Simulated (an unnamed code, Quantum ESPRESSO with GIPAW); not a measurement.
# Second-order quadrupolar lines: ²⁷Al in AlPO₄

AlPO₄ (space group F4̄3m, No. 216). The magnetic shielding tensors come from a GIPAW calculation (PBEsol, Quantum ESPRESSO), after the atoms had been relaxed in the given cell. The field gradients at the nuclei come from a PBEsol calculation by the unnamed code on the same atoms. ²⁷Al has spin 5/2. Drawn is its central transition under fast spinning, to second order in the quadrupolar coupling, with 0.25 ppm of broadening; dotted lines mark the isotropic shifts.

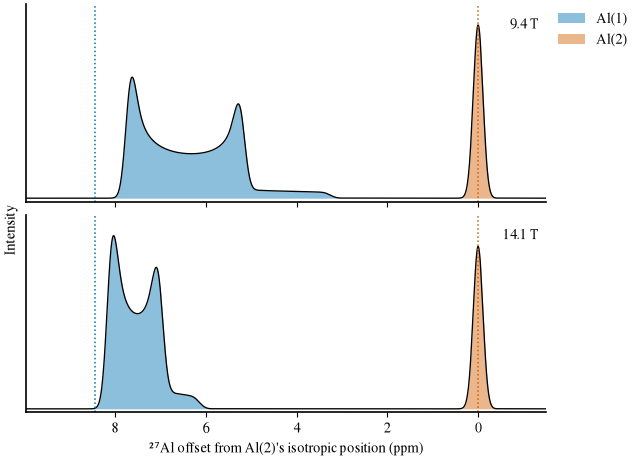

| site | neighbours | atoms in the computed cell | offset (ppm) | C_Q (MHz) | η |
| --- | --- | --- | --- | --- | --- |
| Al(1) | four O at 1.71 to 1.74 Å | 4 | 8.4 | 1.94 | 0.00 |
| Al(2) | four O at 1.71 Å | 1 | 0.0 | 0.00 | 0.00 |

The steps and horns of the line aren't separate sites; they belong to crystallites turned differently against the field. The second-order effect pulls the line to the right of its isotropic position, the centre of gravity of Al(1) by 2.1 ppm at 9.4 T and by 0.9 ppm at 14.1 T. In ppm it falls with the square of the field, so the line also narrows by the same factor, 2.2. Al(1) has the larger coupling and therefore the broader line of the two. NMR of AlPO₄ has been measured on another structure (R3̄).

Wall times in the study that this comes from, which may hold more runs than are used here (PBEsol, AlPO4, 30 atoms, k-mesh 2×2×2), on shared hosts:

| program | run | cutoff | hardware | wall time |
| --- | --- | --- | --- | --- |
| unnamed code | SCF and fields at the nuclei | 420 eV | 8 threads of Arm Neoverse N1 | 6 s |

Each time is that of one step. Some steps read the files of earlier runs, which need not all be listed here.

[This study's Quantum ESPRESSO runs used a patched development version (8.0dev).]
